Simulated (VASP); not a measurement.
# Bands of LaC₂ along high-symmetry lines, by element

LaC₂ (space group I4/mmm, No. 139), with a = 3.860 Å and c = 6.494 Å. Computed with LDA in VASP (8 × 8 × 8 k-points). The size of the dots shows how much of each state lies on each element, as shares of the weight projected on atoms.

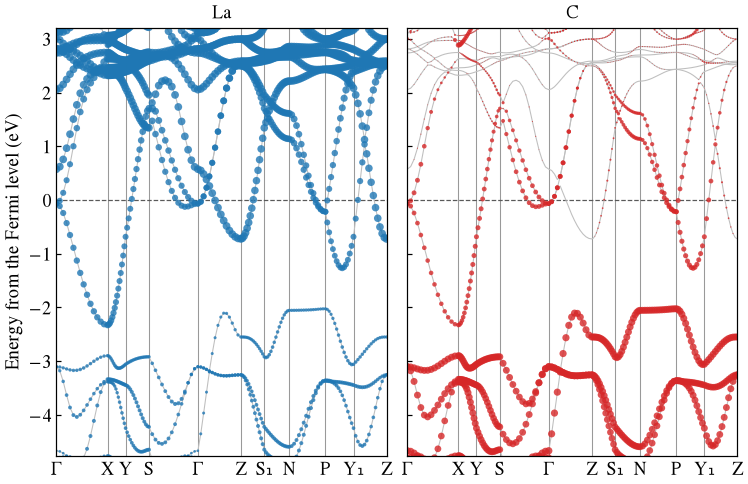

Within 0.3 eV of the Fermi level the states on these lines have 68 % of their weight on La and 32 % on C.

Measured cost: 40 s on 2 MPI ranks of Intel Xeon Platinum 8488C (Sapphire Rapids), shared host (VASP, SCF and bands, LDA, LaC2, 3 atoms, k-mesh 8×8×8, cutoff 520 eV).
